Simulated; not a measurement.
# Geometry relaxation, with input and output: YSe (part 1 of 2)

- system: YSe (Fm-3m, 2 atoms in the cell)
- method: DFT PBEsol, scalar-relativistic, plane waves, PAW, no spin polarisation

The structure derives from an entry of the Crystallography Open Database. It belongs to a series of runs on one base structure; here: relaxed at 10 GPa. Figures and captions count atoms from 1; the log counts them from 0 in places.

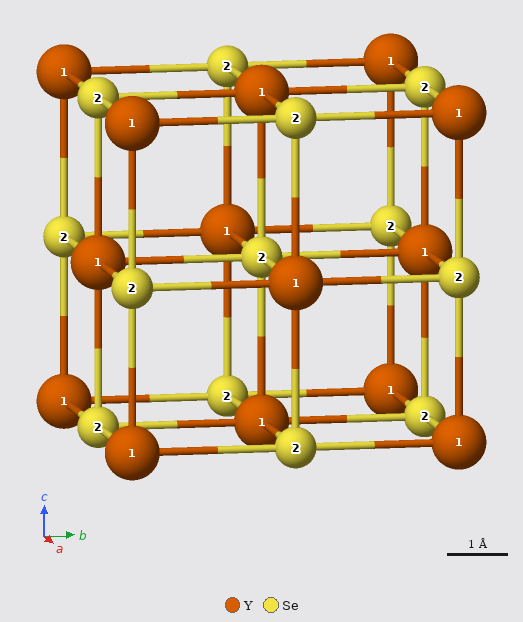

**Figure 1.** The structure as given in the input (ball-and-stick view of the cell 4 times as large as that of the calculation, set on its symmetry axes, seen slightly off an axis; atoms are numbered from 1 in the order of the input). An atom can appear more than once, as a periodic image. Near neighbours in the periodic cell (some may lie outside the picture): Y has 6 Se at 2.82 Å; Se has 6 Y at 2.82 Å.

## Input file
```yaml
crystal:
  lattice:
    - [0.0, 2.8161174273, 2.8161174273]
    - [2.8161174273, 0.0, 2.8161174273]
    - [2.8161174273, 2.8161174273, 0.0]
  atoms:
    - { symbol: "Y", position: [0.0, 0.0, 0.0] }
    - { symbol: Se, position: [0.5, 0.5, 0.5] }
basis:
  ecutwfc: 420
kpoints:
  mp_grid: { grid: [14, 14, 14] }
hamiltonian:
  xc: pbesol
scf:
  occupations: { method: fermi_dirac, width: 0.15 }
output:
  forces: true
  stress: true
  eigenvalues: true
relax:
  adjacent_minimum: "off"
  f_tol: 0.001
  max_steps: 60
  cell: { stress_tol: 0.02, p_target: 10.0 }
```

Launch command:
```bash
dft run input.yaml --threads 1 --pin off --max-ram 3072MiB --backend cpu --events-out ev --progress --plain --runs-dir out
```

## Output
```
band count auto-derived: 19 (N_el = 27.0; filled up to band 14; 18 by the electrons, moments and atoms)
Engine: dft, aarch64-unknown-linux-gnu
Pseudopotentials: kind: paw
Pseudopotential: Y, paw, valence charge 11, recommended cutoff 420 eV (normal), Y.paw
Pseudopotential: Se, paw, valence charge 16, recommended cutoff 420 eV (normal), Se.paw
Functional definition: PBEsol
  exchange = pbesol_x
  correlation = pbesol_c
Crystal: 2 atoms, lattice volume = 44.667 Å³
Basis set: ecut = 420 eV, 893 PW (Γ), exchange–correlation on 54×54×54 points (8 copies of the dense FFT grid, shifted against one another)
Bands: 19, of which v1, the nominal top of the filled ones, is band 14 counted from 1 (13 counted from 0)
Symmetry: 48 space group operations
Space group: Fm-3m (ITA 225), of the structure as read, at distance tolerance 3.5e-5 Å
k-points: 104 of 2744
Non-local potential: Y, projectors of the file, l = 0: 3, l = 1: 2, l = 2: 2, l = 3: 1
Non-local potential: Se, projectors of the file, l = 0: 2, l = 1: 2, l = 2: 3, l = 3: 1
PAW form: soft (Blöchl's): semilocal exchange-correlation on the pseudo side does not see the compensation charge
PAW frozen core: Y, regenerated for the run's functional, and the local potential with it (the file was generated under x = pbe(κ = 0.804, μ = 0.2195149727645171), c = pbe(β = 0.06672455060314922))
PAW frozen core: Se, regenerated for the run's functional, and the local potential with it (the file was generated under x = pbe(κ = 0.804, μ = 0.2195149727645171), c = pbe(β = 0.06672455060314922))
PAW one-centre angular grid: Y, 590 points (default); XC on 64 Gauss nodes
PAW one-centre angular grid: Se, 590 points (default); XC on 64 Gauss nodes
Initial density: superposition of atomic densities (neutral atoms: chi_scale 0, normalization atom), corrected by the library's trained network
Initial wavefunctions: pseudopotential atomic-orbital guess
Functional: x = pbesol(κ = 0.804, μ = 0.12345679012345678), c = pbesol(β = 0.046)
SCF iter   1: F=—  HF=-9223.024359 eV  |F-HF|=—  |Δ(HF+E_count)|=         —  Δρ=2.35e-3  dr2=2.54e-3  ethr=1.77e-3  ⟨swp⟩=5.8  Hψ=21230  notcnv=0  defer=25
automatic band count: the SCF goes on with 24 bands, as 19 were too few: the levels above may hold too much charge
preconditioner: auto → Kerker (q_TF=auto, 2.509 Å⁻¹)  [metal: Δε(μ)=0.015 eV  Ē_g=12.803 eV  σ=0.150 eV  W_gap=0.02  n_scr=14 (ndim 8)  ℏωp=16.7 eV  f_vac=0.000  D(μ)=0.94/eV (n_scr^D=8)]
SCF iter   2: F=—  HF=-9223.023043 eV  |F-HF|=—  |Δ(HF+E_count)|=   1.32e-3  Δρ=1.46e-3  dr2=1.02e-3  ethr=9.40e-6  ⟨swp⟩=2.7  Hψ=4836  notcnv=0  defer=20
SCF iter   3: F=—  HF=-9223.022849 eV  |F-HF|=—  |Δ(HF+E_count)|=   1.94e-4  Δρ=4.28e-4  dr2=9.73e-5  ethr=3.78e-6  ⟨swp⟩=1.4  Hψ=2445  notcnv=0  defer=20
SCF iter   4: F=—  HF=-9223.022834 eV  |F-HF|=—  |Δ(HF+E_count)|=   1.57e-5  Δρ=9.68e-5  dr2=3.22e-6  ethr=3.61e-7  ⟨swp⟩=2.0  Hψ=2698  notcnv=0  defer=20
SCF iter   5: F=—  HF=-9223.022834 eV  |F-HF|=—  |Δ(HF+E_count)|=   7.35e-7  Δρ=1.93e-5  dr2=1.72e-7  ethr=1.19e-8  ⟨swp⟩=2.3  Hψ=3633  notcnv=0  defer=20
SCF iter   6: F=-9223.022834 eV  HF=-9223.022834 eV  |F-HF|=3.58e-8  |Δ(HF+E_count)|=   1.62e-8  Δρ=5.41e-6  dr2=2.01e-8  ethr=3.70e-10  ⟨swp⟩=7.9  Hψ=11529  notcnv=0
SCF 1 converged in 6 iterations: F = -9223.022834 eV  dr2 = 2.01e-8
  greatest PAW one-centre occupation: 1.000 electrons in one spin orbital (limit 2), on the Se atom at site 1 (counted from 0), in its partial waves of l = 2
relax step   1: F+E_penalty+E_count = -9223.02283435 eV  Δ(F+E_penalty+E_count) = +0.000e0 eV  max|allowed force component| = 3.944e-30 eV/Å  Δτ_max = 0.0000 Å  P = +3.000 GPa  Ω = 44.667 Å³  (6 SCF iters, dr2 threshold 1.00e-7 eV, accepted)
Crystal: 2 atoms, lattice volume = 38.447 Å³
Basis set: ecut = 420 eV, 749 PW (Γ), exchange–correlation on 54×54×54 points (8 copies of the dense FFT grid, shifted against one another)
Bands: 24, of which v1, the nominal top of the filled ones, is band 14 counted from 1 (13 counted from 0)
Initial density: handed on by an earlier stage of this run
Initial wavefunctions: those handed on with the density
iter 1 solved again at ethr=1.04e-4 eV; its pass at ethr=3.10e-3 eV (dr2=2.80e-2 eV) is discarded
SCF iter   1: F=—  HF=-9222.570542 eV  |F-HF|=—  |Δ(HF+E_count)|=         —  Δρ=6.50e-3  dr2=2.78e-2  ethr=1.04e-4  ⟨swp⟩=1.0  Hψ=13583  notcnv=0
preconditioner: auto → Kerker (q_TF=auto, 2.572 Å⁻¹)  [metal: Δε(μ)=0.011 eV  Ē_g=13.923 eV  σ=0.150 eV  W_gap=0.02  n_scr=14 (ndim 8)  ℏωp=18.0 eV  f_vac=0.000  D(μ)=0.81/eV (n_scr^D=0)]
SCF iter   2: F=—  HF=-9222.563418 eV  |F-HF|=—  |Δ(HF+E_count)|=   7.12e-3  Δρ=3.88e-3  dr2=9.45e-3  ethr=1.03e-4  ⟨swp⟩=2.0  Hψ=2907  notcnv=0
SCF iter   3: F=—  HF=-9222.559446 eV  |F-HF|=—  |Δ(HF+E_count)|=   3.97e-3  Δρ=7.76e-4  dr2=2.09e-4  ethr=3.50e-5  ⟨swp⟩=2.8  Hψ=4690  notcnv=0
SCF iter   4: F=—  HF=-9222.559390 eV  |F-HF|=—  |Δ(HF+E_count)|=   5.59e-5  Δρ=3.12e-4  dr2=4.60e-5  ethr=7.75e-7  ⟨swp⟩=2.0  Hψ=3832  notcnv=0
SCF iter   5: F=—  HF=-9222.559375 eV  |F-HF|=—  |Δ(HF+E_count)|=   1.50e-5  Δρ=1.05e-4  dr2=4.59e-6  ethr=1.70e-7  ⟨swp⟩=2.0  Hψ=3849  notcnv=0
SCF iter   6: F=-9222.559374 eV  HF=-9222.559374 eV  |F-HF|=6.02e-9  |Δ(HF+E_count)|=   9.48e-7  Δρ=1.53e-5  dr2=6.65e-8  ethr=7.41e-10  ⟨swp⟩=3.5  Hψ=9741  notcnv=0
SCF 2 converged in 6 iterations: F = -9222.559374 eV  dr2 = 6.65e-8
relax step   2: F+E_penalty+E_count = -9222.55937419 eV  Δ(F+E_penalty+E_count) = +4.635e-1 eV  max|allowed force component| = 3.451e-31 eV/Å  Δτ_max = 0.0000 Å  P = +23.390 GPa  Ω = 38.447 Å³  energy of the carried Pulay correction = +4.175e-4 eV  (6 SCF iters, dr2 threshold 2.00e-7 eV, rejected (line search))
Crystal: 2 atoms, lattice volume = 42.317 Å³
Basis set: ecut = 420 eV, 869 PW (Γ), exchange–correlation on 54×54×54 points (8 copies of the dense FFT grid, shifted against one another)
iter 1 solved again at ethr=5.20e-5 eV; its pass at ethr=3.10e-3 eV (dr2=1.40e-2 eV) is discarded
SCF iter   1: F=—  HF=-9222.942436 eV  |F-HF|=—  |Δ(HF+E_count)|=         —  Δρ=4.30e-3  dr2=1.40e-2  ethr=5.20e-5  ⟨swp⟩=1.5  Hψ=13416  notcnv=0
preconditioner: auto → Kerker (q_TF=auto, 2.531 Å⁻¹)  [metal: Δε(μ)=0.011 eV  Ē_g=13.290 eV  σ=0.150 eV  W_gap=0.02  n_scr=14 (ndim 8)  ℏωp=17.1 eV  f_vac=0.000  D(μ)=0.88/eV (n_scr^D=0)]
SCF iter   2: F=—  HF=-9222.938930 eV  |F-HF|=—  |Δ(HF+E_count)|=   3.51e-3  Δρ=2.55e-3  dr2=4.76e-3  ethr=5.20e-5  ⟨swp⟩=1.0  Hψ=2496  notcnv=0
SCF iter   3: F=—  HF=-9222.937016 eV  |F-HF|=—  |Δ(HF+E_count)|=   1.91e-3  Δρ=5.34e-4  dr2=1.16e-4  ethr=1.76e-5  ⟨swp⟩=2.8  Hψ=4569  notcnv=0
SCF iter   4: F=—  HF=-9222.936988 eV  |F-HF|=—  |Δ(HF+E_count)|=   2.79e-5  Δρ=2.20e-4  dr2=2.77e-5  ethr=4.30e-7  ⟨swp⟩=2.1  Hψ=3750  notcnv=0
SCF iter   5: F=—  HF=-9222.936980 eV  |F-HF|=—  |Δ(HF+E_count)|=   8.47e-6  Δρ=7.57e-5  dr2=2.57e-6  ethr=1.03e-7  ⟨swp⟩=2.0  Hψ=3849  notcnv=0
SCF iter   6: F=—  HF=-9222.936979 eV  |F-HF|=—  |Δ(HF+E_count)|=   2.97e-7  Δρ=1.04e-5  dr2=4.18e-8  ethr=9.52e-9  ⟨swp⟩=2.5  Hψ=3927  notcnv=0
SCF iter   7: F=—  HF=-9222.936979 eV  |F-HF|=—  |Δ(HF+E_count)|=   2.29e-9  Δρ=2.10e-6  dr2=1.23e-9  ethr=1.55e-10  ⟨swp⟩=2.0  Hψ=3897  notcnv=0
SCF iter   8: F=—  HF=-9222.936979 eV  |F-HF|=—  |Δ(HF+E_count)|=  8.91e-10  Δρ=4.60e-7  dr2=6.52e-11  ethr=4.56e-12  ⟨swp⟩=2.0  Hψ=3130  notcnv=0
SCF iter   9: F=-9222.936979 eV  HF=-9222.936979 eV  |F-HF|=1.82e-12  |Δ(HF+E_count)|=  2.18e-11  Δρ=5.50e-8  dr2=7.11e-13  ethr=1.00e-12  ⟨swp⟩=4.0  Hψ=9109  notcnv=0
SCF 3 converged in 9 iterations: F = -9222.936979 eV  dr2 = 7.11e-13
relax step   3: F+E_penalty+E_count = -9222.93697929 eV  Δ(F+E_penalty+E_count) = +8.586e-2 eV  max|allowed force component| = 5.958e-31 eV/Å  Δτ_max = 0.0000 Å  P = +9.006 GPa  Ω = 42.317 Å³  energy of the carried Pulay correction = +1.487e-4 eV  (9 SCF iters, accepted)
Crystal: 2 atoms, lattice volume = 41.952 Å³
iter 1 solved again at ethr=3.72e-7 eV; its pass at ethr=3.10e-3 eV (dr2=1.00e-4 eV) is discarded
SCF iter   1: F=—  HF=-9222.915282 eV  |F-HF|=—  |Δ(HF+E_count)|=         —  Δρ=3.84e-4  dr2=1.12e-4  ethr=3.72e-7  ⟨swp⟩=2.2  Hψ=13030  notcnv=0
preconditioner: auto → Kerker (q_TF=auto, 2.535 Å⁻¹)  [metal: Δε(μ)=0.012 eV  Ē_g=13.298 eV  σ=0.150 eV  W_gap=0.02  n_scr=14 (ndim 8)  ℏωp=17.2 eV  f_vac=0.000  D(μ)=0.88/eV (n_scr^D=0)]
SCF iter   2: F=—  HF=-9222.915254 eV  |F-HF|=—  |Δ(HF+E_count)|=   2.74e-5  Δρ=2.23e-4  dr2=3.66e-5  ethr=3.72e-7  ⟨swp⟩=1.0  Hψ=2496  notcnv=0
SCF iter   3: F=—  HF=-9222.915239 eV  |F-HF|=—  |Δ(HF+E_count)|=   1.51e-5  Δρ=4.90e-5  dr2=1.10e-6  ethr=1.36e-7  ⟨swp⟩=2.5  Hψ=3967  notcnv=0
SCF iter   4: F=—  HF=-9222.915239 eV  |F-HF|=—  |Δ(HF+E_count)|=   3.97e-7  Δρ=2.16e-5  dr2=2.39e-7  ethr=7.41e-10  ⟨swp⟩=6.1  Hψ=11438  notcnv=0
SCF iter   5: F=-9222.915239 eV  HF=-9222.915239 eV  |F-HF|=9.28e-9  |Δ(HF+E_count)|=   5.49e-8  Δρ=6.75e-6  dr2=2.68e-8  ethr=7.41e-10  ⟨swp⟩=3.4  Hψ=5850  notcnv=0
SCF 4 converged in 5 iterations: F = -9222.915239 eV  dr2 = 2.68e-8
relax step   4: F+E_penalty+E_count = -9222.91523875 eV  Δ(F+E_penalty+E_count) = +2.174e-2 eV  max|allowed force component| = 2.892e-30 eV/Å  Δτ_max = 0.0000 Å  P = +10.098 GPa  Ω = 41.952 Å³  energy of the carried Pulay correction = +1.727e-4 eV  (5 SCF iters, dr2 threshold 2.00e-7 eV, accepted)
Crystal: 2 atoms, lattice volume = 41.983 Å³
iter 1 solved again at ethr=2.96e-9 eV; its pass at ethr=3.10e-3 eV (dr2=7.98e-7 eV) is discarded
SCF iter   1: F=—  HF=-9222.917199 eV  |F-HF|=—  |Δ(HF+E_count)|=         —  Δρ=3.39e-5  dr2=8.85e-7  ethr=2.96e-9  ⟨swp⟩=2.2  Hψ=12017  notcnv=0
preconditioner: auto → Kerker (q_TF=auto, 2.535 Å⁻¹)  [metal: Δε(μ)=0.011 eV  Ē_g=13.297 eV  σ=0.150 eV  W_gap=0.02  n_scr=14 (ndim 8)  ℏωp=17.2 eV  f_vac=0.000  D(μ)=0.88/eV (n_scr^D=0)]
SCF iter   2: F=—  HF=-9222.917199 eV  |F-HF|=—  |Δ(HF+E_count)|=   3.31e-7  Δρ=1.89e-5  dr2=2.66e-7  ethr=2.96e-9  ⟨swp⟩=1.0  Hψ=2496  notcnv=0
SCF iter   3: F=-9222.917199 eV  HF=-9222.917199 eV  |F-HF|=9.75e-9  |Δ(HF+E_count)|=   1.18e-7  Δρ=4.17e-6  dr2=7.47e-9  ethr=8.88e-11  ⟨swp⟩=2.6  Hψ=8491  notcnv=0
SCF 5 converged in 3 iterations: F = -9222.917199 eV  dr2 = 7.47e-9
relax step   5: F+E_penalty+E_count = -9222.91719871 eV  Δ(F+E_penalty+E_count) = -1.960e-3 eV  max|allowed force component| = 1.183e-29 eV/Å  Δτ_max = 0.0000 Å  P = +10.003 GPa  Ω = 41.983 Å³  energy of the carried Pulay correction = +1.707e-4 eV  (3 SCF iters, dr2 threshold 2.40e-8 eV, accepted)
Initial wavefunctions: pseudopotential atomic-orbital guess (no wavefunctions were taken with the density)
iter 1 solved again at ethr=2.48e-8 eV; its pass at ethr=3.10e-3 eV (dr2=6.69e-6 eV) is discarded
SCF iter   1: F=—  HF=-9222.917007 eV  |F-HF|=—  |Δ(HF+E_count)|=         —  Δρ=2.92e-5  dr2=3.85e-8  ethr=2.48e-8  ⟨swp⟩=3.0  Hψ=18400  notcnv=0
SCF iter   2: F=—  HF=-9222.917007 eV  |F-HF|=—  |Δ(HF+E_count)|=   1.05e-7  Δρ=1.70e-5  dr2=2.85e-8  ethr=1.43e-10  ⟨swp⟩=2.0  Hψ=3916  notcnv=0
SCF iter   3: F=—  HF=-9222.917007 eV  |F-HF|=—  |Δ(HF+E_count)|=   2.62e-8  Δρ=6.90e-6  dr2=6.14e-9  ethr=1.06e-10  ⟨swp⟩=1.0  Hψ=2496  notcnv=0
SCF iter   4: F=—  HF=-9222.917007 eV  |F-HF|=—  |Δ(HF+E_count)|=   2.26e-9  Δρ=8.77e-7  dr2=2.14e-10  ethr=2.28e-11  ⟨swp⟩=2.1  Hψ=2962  notcnv=0
SCF iter   5: F=—  HF=-9222.917007 eV  |F-HF|=—  |Δ(HF+E_count)|=  1.00e-10  Δρ=1.11e-7  dr2=6.44e-12  ethr=1.00e-12  ⟨swp⟩=2.7  Hψ=3660  notcnv=0
SCF iter   6: F=-9222.917007 eV  HF=-9222.917007 eV  |F-HF|=1.82e-12  |Δ(HF+E_count)|=  1.82e-12  Δρ=2.94e-8  dr2=4.17e-13  ethr=1.00e-12  ⟨swp⟩=4.3  Hψ=7474  notcnv=0
SCF 6 converged in 6 iterations: F = -9222.917007 eV  dr2 = 4.17e-13
relax step   6: F+E_penalty+E_count = -9222.91700663 eV  Δ(F+E_penalty+E_count) = +1.921e-4 eV  max|allowed force component| = 2.761e-30 eV/Å  Δτ_max = 0.0000 Å  P = +10.005 GPa  Ω = 41.983 Å³  stress off target by 4.68e-3 GPa  SCF on the basis re-selected at this cell (its energy is not comparable with the rows above)  (6 SCF iters)
```

Cost: the PBEsol cell relaxation behind this (2 atoms in its input) took 36 s of wall time on one thread of Arm Neoverse V1, with a peak memory of 0.39 GiB. The host was shared, so the time is rough. The program was a development build.
